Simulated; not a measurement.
# Zr2NbC2: the cost of one run

Program: an electronic-structure code. Level of theory: DFT PBE, scalar-relativistic, plane waves, PAW. These are calculated values, not measurements.

2 further runs of the same task are left out: 1 that didn't finish, 1 set aside as unsound or not needed. Runs told in other sessions of the task aren't counted.

**1. The system as given**

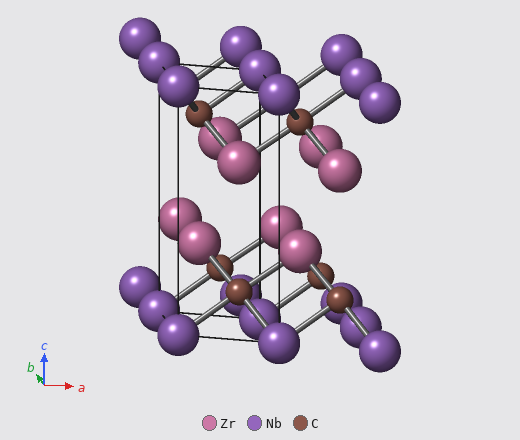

Start, viewed slightly off an axis; zirconium pink, niobium purple, carbon brown. 2×2×1 cells are drawn. Atoms on the faces are drawn again on the opposite ones.

Structure file:

```
Zr Nb C
1.0
     3.29233    0.00000    0.00000
    -1.64616    2.85124    0.00000
     0.00000    0.00000    7.84993
Zr Nb C
2 1 2
Direct
  0.66667 0.33333 0.68353
  0.33333 0.66667 0.31647
  0.00000 0.00000 0.00000
  0.66667 0.33333 0.16354
  0.33333 0.66667 0.83646
```

It is the end of an earlier relaxation with the same method, from a database cell with other species swapped in; it is a trial structure. At a tolerance of 0.05 Å it has space group P-3m1 (No. 164); it has 14.74 Å³/atom, an uncorrected energy of -0.65 eV/atom over the elements.

**2. Bands, states and charges**

The input, input.yaml:

```yaml
crystal:
  lattice:
    - [3.2923292184, 0.0, 0.0]
    - [-1.6461646092, 2.8512407407, 0.0]
    - [0.0, 0.0, 7.8499311319]
  atoms:
    - { symbol: Zr, position: [0.6666666667, 0.3333333333, 0.6835345416] }
    - { symbol: Zr, position: [0.3333333333, 0.6666666667, 0.3164654584] }
    - { symbol: Nb, position: [0.0, 0.0, 0.0] }
    - { symbol: C, position: [0.6666666667, 0.3333333333, 0.1635444464] }
    - { symbol: C, position: [0.3333333333, 0.6666666667, 0.8364555536] }
basis:
  ecutwfc: 420
kpoints:
  mp_grid: { grid: [12, 12, 6] }
  band_path:
    path:
      - [[0.0, 0.0, 0.0], [0.5, 0.0, 0.0], [0.33333333, 0.33333333, 0.0], [0.0, 0.0, 0.0], [0.0, 0.0, 0.5], [0.5, 0.0, 0.5], [0.33333333, 0.33333333, 0.5], [0.0, 0.0, 0.5]]
      - [[0.5, 0.0, 0.5], [0.5, 0.0, 0.0]]
      - [[0.33333333, 0.33333333, 0.5], [0.33333333, 0.33333333, 0.0]]
    npoints: 14
hamiltonian:
  xc: pbe
scf:
  occupations: { method: gaussian, width: 0.1 }
  n_extra_bands: 12
output:
  forces: true
  stress: true
  eigenvalues: true
  populations: true
  dos: { projected: true, de: 0.02, nscf_kmesh: { grid: [15, 15, 8] } }
  bader: true
  write_density: true
  write_potential: true
  elf: true
  volumetric_format: npy
```

Command:

```sh
$ dft run input.yaml --threads 1 --pin off --max-ram 2560MiB --backend cpu --events-out ev --progress --plain --runs-dir out
```

**Question.** How long does this run take on 1 thread of Intel Xeon at 2.50GHz (Skylake/Cascade Lake), shared host, and how much memory does it need?

About 2.8 min, with a peak of 0.59 GiB.
